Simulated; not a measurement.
# C2H6N2: Born-Oppenheimer dynamics

Aim: follow C2H6N2 for 50 steps at constant energy (500 K) and see how far bonds stretch and how energy moves between motion and potential.

Computed with an electronic-structure code, Gaussian basis. Level: PBE/6-31G*.

**1. Structure used throughout**

An earlier PBE0-D4 in a triple-zeta def2 set relaxation fixed the geometry.

SMILES `CC(=N)N`, 10 atoms, charge 0, spin multiplicity 1.

Atoms are counted from 1 here; the program's logs count them from 0.

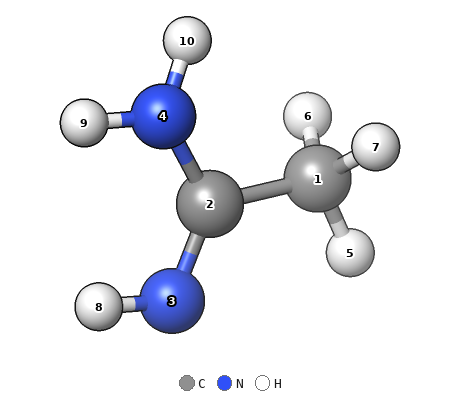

The structure; carbon grey, nitrogen blue, hydrogen white; atoms are numbered from 1 in the order of the file.

**2. The run**

The input, in.yaml:

```yaml
crystal:
  periodic: [false, false, false]
  atoms:
    - {symbol: C, position_ang: [-0.719905, 0.217438, -0.992676]}
    - {symbol: C, position_ang: [0.049709, -0.342600, 0.164725]}
    - {symbol: N, position_ang: [-0.153914, -1.542761, 0.535634]}
    - {symbol: N, position_ang: [0.976116, 0.525593, 0.697892]}
    - {symbol: H, position_ang: [-1.388601, -0.546663, -1.380072]}
    - {symbol: H, position_ang: [-1.308859, 1.085867, -0.682702]}
    - {symbol: H, position_ang: [-0.040639, 0.541875, -1.785374]}
    - {symbol: H, position_ang: [0.437676, -1.794766, 1.327418]}
    - {symbol: H, position_ang: [1.371441, 0.295927, 1.593910]}
    - {symbol: H, position_ang: [0.860076, 1.508889, 0.524046]}
basis:
  gaussian: {orbitals: "6-31G*"}
hamiltonian: {xc: {name: PBE}}
md: {timestep: 1 fs, n_steps: 50, ensemble: nve, temperature: 500, initial_velocities: maxwell_boltzmann, seed: 532}
```

On the command line:

```bash
$ dft run in.yaml --threads 2 --pin off --events-out ev --progress --plain --max-ram 4352MiB
```

The log of the run:

```text
Functional definition: PBE
  name "PBE"
  cite "Perdew, Burke & Ernzerhof, Phys. Rev. Lett. 77, 3865 (1996) doi:10.1103/PhysRevLett.77.3865"
  parent pbe
  parameter kappa = 0.804
  parameter beta = 0.06672455060314922
  exchange = pbe_x(kappa = kappa, mu = beta*pi^2/3)
  correlation = pbe_c(beta = beta)
958 factors; their error is unknown
mean field evaluation 1: about -5133.6929 eV, gradient 7.3e1 eV
mean field evaluation 2: about -5113.5894 eV, gradient 1.1e2 eV
mean field evaluation 4: about -5144.9828 eV, gradient 7.4e0 eV
mean field evaluation 8: about -5145.0889 eV, gradient 1.5e-1 eV
mean field evaluation 16: about -5145.0259 eV, gradient 1.4e-4 eV
mean field -5145.02589762 eV, -189.0762143138 hartree, gradient 2.6e-5 eV, S^2 0.000000; 0 other end points of the search recorded, 0 dependent functions left out
the calculation of the forces begins
reference -5145.02591806 eV, -189.0762150651 hartree; 16, 16 occupied and 56, 56 virtual orbitals, 958 factors
md step     0: t =     0.00 fs  T =   500.0 K  F+E_penalty+E_count = -5145.02589762 eV  E_kin = 0.517040 eV  conserved = -5144.50885763 eV  (27 SCF iters)
these checks for a lower state are left out or cut short: starts, cluster_reference, orbital_swaps, neighbouring_geometries, increment
958 factors; their error is unknown
mean field -5144.97394704 eV, -189.0743051651 hartree, gradient 8.6e-6 eV, S^2 0.000000; 0 other end points of the search recorded, 0 dependent functions left out
the calculation of the forces begins
reference -5144.97396750 eV, -189.0743059169 hartree; 16, 16 occupied and 56, 56 virtual orbitals, 958 factors
md step     1: t =     1.00 fs  T =   454.7 K  F+E_penalty+E_count = -5144.97394704 eV  E_kin = 0.470228 eV  conserved = -5144.50371904 eV  (30 SCF iters)
these checks for a lower state are left out or cut short: starts, cluster_reference, orbital_swaps, neighbouring_geometries, increment
958 factors; their error is unknown
mean field evaluation 32: about -5144.8794 eV, gradient 1.1e-5 eV
mean field -5144.87938741 eV, -189.0708301628 hartree, gradient 1.1e-5 eV, S^2 0.000000; 0 other end points of the search recorded, 0 dependent functions left out
the calculation of the forces begins
reference -5144.87940791 eV, -189.0708309162 hartree; 16, 16 occupied and 56, 56 virtual orbitals, 958 factors
md step     2: t =     2.00 fs  T =   369.5 K  F+E_penalty+E_count = -5144.87938741 eV  E_kin = 0.382063 eV  conserved = -5144.49732468 eV  (31 SCF iters)
[... from here on, the SCF cycles and remarks between the steps are left out ...]
md step     3: t =     3.00 fs  T =   324.0 K  F+E_penalty+E_count = -5144.83391471 eV  E_kin = 0.335004 eV  conserved = -5144.49891090 eV  (31 SCF iters)
md step     4: t =     4.00 fs  T =   307.2 K  F+E_penalty+E_count = -5144.82024509 eV  E_kin = 0.317679 eV  conserved = -5144.50256570 eV  (32 SCF iters)
md step     5: t =     5.00 fs  T =   271.2 K  F+E_penalty+E_count = -5144.78330188 eV  E_kin = 0.280485 eV  conserved = -5144.50281728 eV  (33 SCF iters)
md step     6: t =     6.00 fs  T =   210.0 K  F+E_penalty+E_count = -5144.71671216 eV  E_kin = 0.217173 eV  conserved = -5144.49953877 eV  (32 SCF iters)
md step     7: t =     7.00 fs  T =   170.2 K  F+E_penalty+E_count = -5144.67140184 eV  E_kin = 0.175950 eV  conserved = -5144.49545161 eV  (32 SCF iters)
md step     8: t =     8.00 fs  T =   200.3 K  F+E_penalty+E_count = -5144.70469919 eV  E_kin = 0.207111 eV  conserved = -5144.49758867 eV  (33 SCF iters)
md step     9: t =     9.00 fs  T =   273.8 K  F+E_penalty+E_count = -5144.78616543 eV  E_kin = 0.283094 eV  conserved = -5144.50307158 eV  (31 SCF iters)
md step    10: t =    10.00 fs  T =   325.4 K  F+E_penalty+E_count = -5144.83954214 eV  E_kin = 0.336445 eV  conserved = -5144.50309750 eV  (31 SCF iters)
md step    11: t =    11.00 fs  T =   344.7 K  F+E_penalty+E_count = -5144.85801654 eV  E_kin = 0.356405 eV  conserved = -5144.50161204 eV  (30 SCF iters)
md step    12: t =    12.00 fs  T =   347.1 K  F+E_penalty+E_count = -5144.86111010 eV  E_kin = 0.358919 eV  conserved = -5144.50219119 eV  (30 SCF iters)
md step    13: t =    13.00 fs  T =   332.6 K  F+E_penalty+E_count = -5144.84530250 eV  E_kin = 0.343944 eV  conserved = -5144.50135877 eV  (30 SCF iters)
md step    14: t =    14.00 fs  T =   307.2 K  F+E_penalty+E_count = -5144.81893887 eV  E_kin = 0.317691 eV  conserved = -5144.50124807 eV  (30 SCF iters)
md step    15: t =    15.00 fs  T =   274.1 K  F+E_penalty+E_count = -5144.78465416 eV  E_kin = 0.283429 eV  conserved = -5144.50122514 eV  (32 SCF iters)
md step    16: t =    16.00 fs  T =   240.0 K  F+E_penalty+E_count = -5144.74717386 eV  E_kin = 0.248152 eV  conserved = -5144.49902198 eV  (31 SCF iters)
md step    17: t =    17.00 fs  T =   227.0 K  F+E_penalty+E_count = -5144.73426204 eV  E_kin = 0.234776 eV  conserved = -5144.49948583 eV  (47 SCF iters)
md step    18: t =    18.00 fs  T =   226.7 K  F+E_penalty+E_count = -5144.73701896 eV  E_kin = 0.234423 eV  conserved = -5144.50259575 eV  (32 SCF iters)
md step    19: t =    19.00 fs  T =   210.0 K  F+E_penalty+E_count = -5144.71755589 eV  E_kin = 0.217169 eV  conserved = -5144.50038659 eV  (30 SCF iters)
md step    20: t =    20.00 fs  T =   203.6 K  F+E_penalty+E_count = -5144.70740890 eV  E_kin = 0.210520 eV  conserved = -5144.49688861 eV  (31 SCF iters)
md step    21: t =    21.00 fs  T =   241.5 K  F+E_penalty+E_count = -5144.75074345 eV  E_kin = 0.249760 eV  conserved = -5144.50098392 eV  (31 SCF iters)
md step    22: t =    22.00 fs  T =   277.3 K  F+E_penalty+E_count = -5144.79219271 eV  E_kin = 0.286792 eV  conserved = -5144.50540079 eV  (31 SCF iters)
md step    23: t =    23.00 fs  T =   257.4 K  F+E_penalty+E_count = -5144.76913980 eV  E_kin = 0.266163 eV  conserved = -5144.50297638 eV  (29 SCF iters)
md step    24: t =    24.00 fs  T =   209.7 K  F+E_penalty+E_count = -5144.71480225 eV  E_kin = 0.216867 eV  conserved = -5144.49793520 eV  (30 SCF iters)
md step    25: t =    25.00 fs  T =   200.5 K  F+E_penalty+E_count = -5144.70389118 eV  E_kin = 0.207354 eV  conserved = -5144.49653686 eV  (31 SCF iters)
md step    26: t =    26.00 fs  T =   250.1 K  F+E_penalty+E_count = -5144.75869480 eV  E_kin = 0.258615 eV  conserved = -5144.50007989 eV  (32 SCF iters)
md step    27: t =    27.00 fs  T =   309.0 K  F+E_penalty+E_count = -5144.82463101 eV  E_kin = 0.319560 eV  conserved = -5144.50507083 eV  (32 SCF iters)
md step    28: t =    28.00 fs  T =   316.2 K  F+E_penalty+E_count = -5144.83045377 eV  E_kin = 0.326946 eV  conserved = -5144.50350816 eV  (32 SCF iters)
md step    29: t =    29.00 fs  T =   293.2 K  F+E_penalty+E_count = -5144.80002198 eV  E_kin = 0.303144 eV  conserved = -5144.49687752 eV  (31 SCF iters)
md step    30: t =    30.00 fs  T =   315.6 K  F+E_penalty+E_count = -5144.82359257 eV  E_kin = 0.326314 eV  conserved = -5144.49727842 eV  (33 SCF iters)
md step    31: t =    31.00 fs  T =   381.5 K  F+E_penalty+E_count = -5144.89751204 eV  E_kin = 0.394491 eV  conserved = -5144.50302127 eV  (31 SCF iters)
md step    32: t =    32.00 fs  T =   417.7 K  F+E_penalty+E_count = -5144.93794532 eV  E_kin = 0.431925 eV  conserved = -5144.50602035 eV  (30 SCF iters)
md step    33: t =    33.00 fs  T =   379.8 K  F+E_penalty+E_count = -5144.89704982 eV  E_kin = 0.392762 eV  conserved = -5144.50428819 eV  (30 SCF iters)
md step    34: t =    34.00 fs  T =   295.1 K  F+E_penalty+E_count = -5144.80371237 eV  E_kin = 0.305188 eV  conserved = -5144.49852424 eV  (29 SCF iters)
md step    35: t =    35.00 fs  T =   239.5 K  F+E_penalty+E_count = -5144.74336586 eV  E_kin = 0.247611 eV  conserved = -5144.49575491 eV  (29 SCF iters)
md step    36: t =    36.00 fs  T =   243.5 K  F+E_penalty+E_count = -5144.75307587 eV  E_kin = 0.251847 eV  conserved = -5144.50122928 eV  (30 SCF iters)
md step    37: t =    37.00 fs  T =   245.0 K  F+E_penalty+E_count = -5144.75846479 eV  E_kin = 0.253359 eV  conserved = -5144.50510611 eV  (29 SCF iters)
md step    38: t =    38.00 fs  T =   201.9 K  F+E_penalty+E_count = -5144.70864701 eV  E_kin = 0.208770 eV  conserved = -5144.49987685 eV  (30 SCF iters)
md step    39: t =    39.00 fs  T =   171.9 K  F+E_penalty+E_count = -5144.67379423 eV  E_kin = 0.177738 eV  conserved = -5144.49605588 eV  (31 SCF iters)
md step    40: t =    40.00 fs  T =   203.0 K  F+E_penalty+E_count = -5144.70872026 eV  E_kin = 0.209904 eV  conserved = -5144.49881606 eV  (31 SCF iters)
md step    41: t =    41.00 fs  T =   266.6 K  F+E_penalty+E_count = -5144.77701931 eV  E_kin = 0.275698 eV  conserved = -5144.50132148 eV  (31 SCF iters)
md step    42: t =    42.00 fs  T =   322.3 K  F+E_penalty+E_count = -5144.83560903 eV  E_kin = 0.333262 eV  conserved = -5144.50234740 eV  (31 SCF iters)
md step    43: t =    43.00 fs  T =   352.4 K  F+E_penalty+E_count = -5144.86650370 eV  E_kin = 0.364411 eV  conserved = -5144.50209301 eV  (31 SCF iters)
md step    44: t =    44.00 fs  T =   361.7 K  F+E_penalty+E_count = -5144.87493519 eV  E_kin = 0.374002 eV  conserved = -5144.50093289 eV  (31 SCF iters)
md step    45: t =    45.00 fs  T =   364.9 K  F+E_penalty+E_count = -5144.87848889 eV  E_kin = 0.377318 eV  conserved = -5144.50117089 eV  (30 SCF iters)
md step    46: t =    46.00 fs  T =   358.8 K  F+E_penalty+E_count = -5144.87412943 eV  E_kin = 0.371015 eV  conserved = -5144.50311470 eV  (30 SCF iters)
md step    47: t =    47.00 fs  T =   325.1 K  F+E_penalty+E_count = -5144.83851690 eV  E_kin = 0.336200 eV  conserved = -5144.50231657 eV  (31 SCF iters)
md step    48: t =    48.00 fs  T =   275.9 K  F+E_penalty+E_count = -5144.78510999 eV  E_kin = 0.285312 eV  conserved = -5144.49979844 eV  (47 SCF iters)
md step    49: t =    49.00 fs  T =   234.5 K  F+E_penalty+E_count = -5144.74407313 eV  E_kin = 0.242543 eV  conserved = -5144.50153042 eV  (32 SCF iters)
these checks for a lower state are left out or cut short: starts, cluster_reference, orbital_swaps, neighbouring_geometries, increment
958 factors; their error is unknown
mean field evaluation 416: about -5144.6942 eV, gradient 1.6e-5 eV
mean field -5144.69415242 eV, -189.0640229025 hartree, gradient 1.6e-5 eV, S^2 0.000000; 0 other end points of the search recorded, 0 dependent functions left out
the calculation of the forces begins
reference -5144.69417308 eV, -189.0640236617 hartree; 16, 16 occupied and 56, 56 virtual orbitals, 958 factors
958 factors; their error is unknown
mean field -5144.69415242 eV, -189.0640229025 hartree, gradient 1.6e-5 eV, S^2 0.000000; 1 other end points of the search recorded, 0 dependent functions left out
the calculation of the forces begins
reference -5144.69417308 eV, -189.0640236617 hartree; 16, 16 occupied and 56, 56 virtual orbitals, 958 factors
md step    50: t =    50.00 fs  T =   186.2 K  F+E_penalty+E_count = -5144.69415242 eV  E_kin = 0.192586 eV  conserved = -5144.50156627 eV  (48 SCF iters)
Total energy: -5144.69417308 eV, -189.0640236617 hartree
Atom 0 at    -0.732745     0.274155    -1.044491 Å, force     0.310527     0.208694     1.337568 eV/Å
Atom 1 at     0.044264    -0.360779     0.173647 Å, force    -0.825230    -0.148132    -0.539806 eV/Å
Atom 2 at    -0.086296    -1.600612     0.560113 Å, force    -1.151595     1.073882    -1.826989 eV/Å
Atom 3 at     0.945033     0.550041     0.699999 Å, force     0.847610    -0.875487     1.539658 eV/Å
Atom 4 at    -1.756337    -0.073482    -1.094140 Å, force    -0.539739    -0.642723     0.103696 eV/Å
Atom 5 at    -0.864188     1.406329    -0.883210 Å, force     0.723592    -1.247891    -0.595629 eV/Å
Atom 6 at    -0.238510    -0.056685    -1.977488 Å, force     0.024629     0.629821     0.047865 eV/Å
Atom 7 at     0.481401    -1.895878     1.342369 Å, force     0.688818     0.216713     0.669417 eV/Å
Atom 8 at     1.263180     0.166165     1.614900 Å, force     0.190994     0.750911    -0.548113 eV/Å
Atom 9 at     0.755754     1.549635     0.736454 Å, force    -0.269607     0.034211    -0.187666 eV/Å
Dipole moment:     0.149842     0.567707     0.255514 e Å
```

Wall time 60 s (2 threads of Arm Neoverse V1, shared host).

**3. The trajectory**

One row in 4; energies are counted from the first frame:

```csv
time (fs),T (K),potential (meV),conserved (meV),C1–H6 (Å)
0.0,500,0.0,0.00,1.094
4.0,307,205.7,6.29,1.082
8.0,200,321.2,11.27,1.169
12.0,347,164.8,6.67,1.070
16.0,240,278.7,9.84,1.119
20.0,204,318.5,11.97,1.151
24.0,210,311.1,10.92,1.051
28.0,316,195.4,5.35,1.148
32.0,418,88.0,2.84,1.121
36.0,244,272.8,7.63,1.066
40.0,203,317.2,10.04,1.163
44.0,362,151.0,7.92,1.081
48.0,276,240.8,9.06,1.095
```

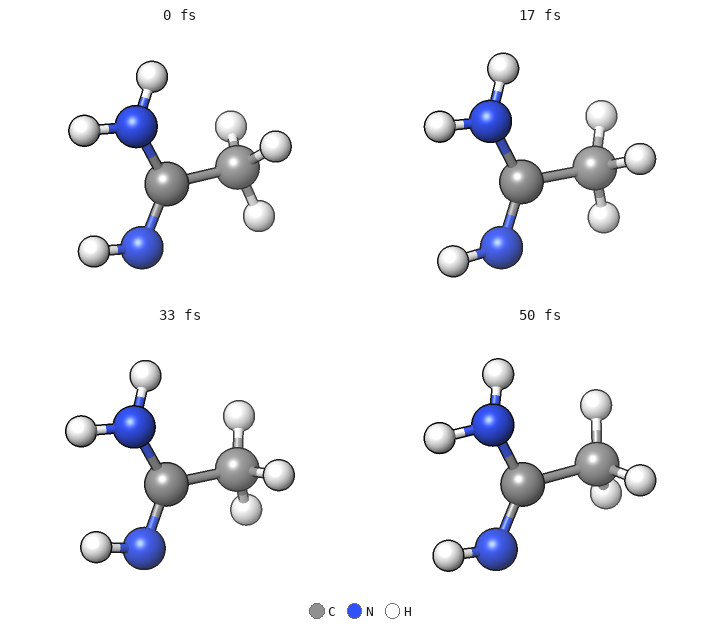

Four frames; sticks are those of the first frame.

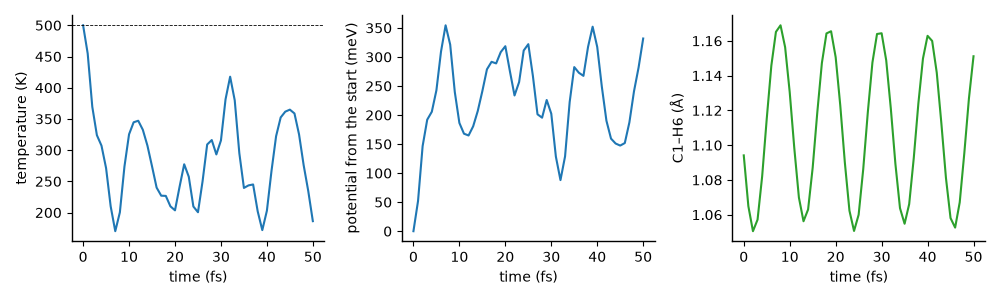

Temperature (the set value dashed), potential energy and the bond that swings most.

Positions (Å) and forces (eV/Å) at 50.0 fs:

```xyz
10

C    -0.733    0.274   -1.044    0.311    0.209    1.338
C     0.044   -0.361    0.174   -0.825   -0.148   -0.540
N    -0.086   -1.601    0.560   -1.152    1.074   -1.827
N     0.945    0.550    0.700    0.848   -0.875    1.540
H    -1.756   -0.073   -1.094   -0.540   -0.643    0.104
H    -0.864    1.406   -0.883    0.724   -1.248   -0.596
H    -0.239   -0.057   -1.977    0.025    0.630    0.048
H     0.481   -1.896    1.342    0.689    0.217    0.669
H     1.263    0.166    1.615    0.191    0.751   -0.548
H     0.756    1.550    0.736   -0.270    0.034   -0.188
```

**4. Outcome**

```
                              quantity                          value
                                length             50 steps of 1.0 fs
     temperature, first and last frame                     500, 186 K
              temperature, second half  mean 289 K, from 172 to 418 K
                swing of the potential                        354 meV
largest change of the conserved energy                      13.41 meV
                        range of C1–H6               1.051 to 1.169 Å
```

In words: From 500 K at the start the temperature swings between 170 and 500 K: with 10 atoms it has no steady value yet; starting near a minimum, about half of the kinetic energy flows into the potential. The conserved energy moves by 13.41 meV, 3.8 % of the potential's swing. C1–H6 swings most, by 0.12 Å; no bond breaks. A run of 50 fs gives no averages.
